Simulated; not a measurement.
# How the atoms of AlGaN₂ vibrate

AlGaN₂ in the trigonal space group P3m1. The arrows show how the atoms move in one of the vibrations at the zone centre; half a period later all arrows turn round. Modes computed with LDA by linear response, at the computed lattice constants.

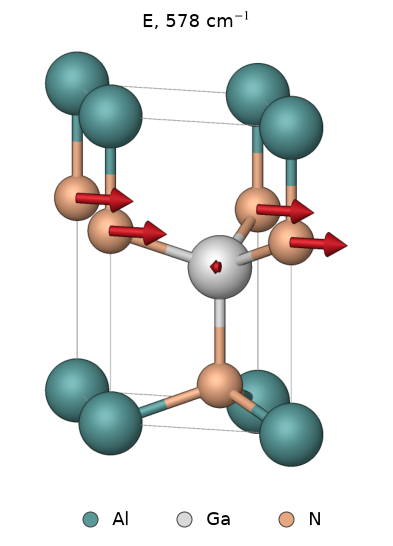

The E mode at 578 cm⁻¹ is twofold, so the motion can also point elsewhere; in it N has 86 % of the kinetic energy.

The run says nothing on whether this crystal structure is the stable one.

The run (DFPT phonons, LDA, AlGaN2, 4 atoms, k-mesh 12×12×8, cutoff 420 eV) took 40 s on 4 threads of Arm Neoverse V2, shared host.
